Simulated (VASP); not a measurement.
# PtTe: electron bands, by element

PtTe in the trigonal space group R3̄m, with a = 3.955 Å and c = 19.880 Å. Calculated in VASP with the PBEsol functional (7 × 7 × 7 k-points). The size of the dots shows how much of each state lies on each element, as shares of the weight projected on atoms.

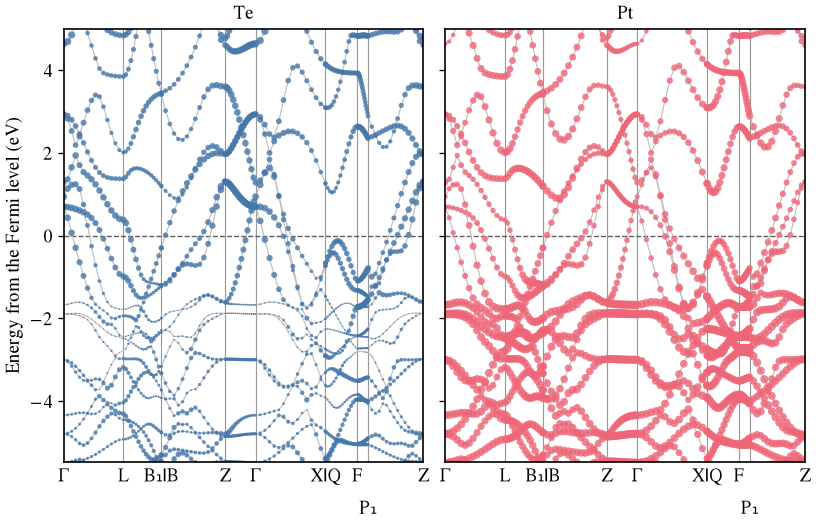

Within 0.3 eV of the Fermi level the states on these lines have 55 % of their weight on Pt and 45 % on Te. Spin–orbit coupling is left out; with Pt and Te in the crystal it would split and shift some of these bands, gaps included.

Run time: 1.7 min on 4 MPI ranks of AMD EPYC 9R45 (Zen 5), shared host (VASP, SCF and bands, PBEsol, TePt, 4 atoms, k-mesh 7×7×7, cutoff 400 eV).
